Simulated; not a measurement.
# CdS: does the functional matter for S of electrons?

Greenockite (CdS) in the hexagonal space group P6₃mc, with a = 4.150 Å and c = 6.737 Å. The same cell, computed in the unnamed code with PBE and LDA; rigid bands, constant relaxation time.

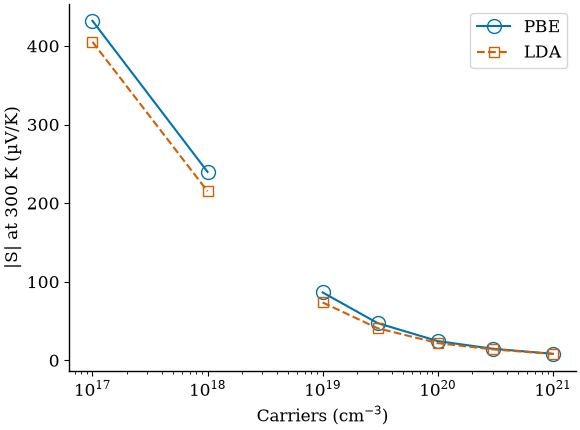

| functional | gap (eV) | |S| at 10²⁰ cm⁻³ (µV/K) |
| --- | --- | --- |
| PBE | 1.20 | 24 |
| LDA | 0.92 | 22 |

At 10²⁰ cm⁻³ |S| of electrons runs from 22 µV/K with LDA to 24 µV/K with PBE, so the shape of the band edge depends on the functional. Points that the mesh of k-points doesn't resolve are missing. The runs have no spin–orbit coupling.

Wall times in the study that this comes from, which may hold more runs than are used here (unnamed code, CdS, 4 atoms, cutoff 420 eV), all on 2 threads of Intel Xeon Platinum 8488C (Sapphire Rapids), shared host:

| run | level | k-mesh | dense mesh | wall time |
| --- | --- | --- | --- | --- |
| SCF | PBE | 6×6×4 | – | 1.7 s |
| relaxation of atoms | PBE | 9×9×4 | – | 11 s |
| SCF, dense-mesh levels and bands, from a saved state | PBE | 9×9×4 | 18×18×10 | 23 s |
| SCF and states at listed k-points, from a saved state | PBE | 9×9×4 | – | 11 s |
| SCF | LDA | 9×9×4 | – | 3.7 s |
| SCF, dense-mesh levels and bands, from a saved state | LDA | 9×9×4 | 18×18×10 | 22 s |
| SCF and states at listed k-points, from a saved state | LDA | 9×9×4 | – | 11 s |
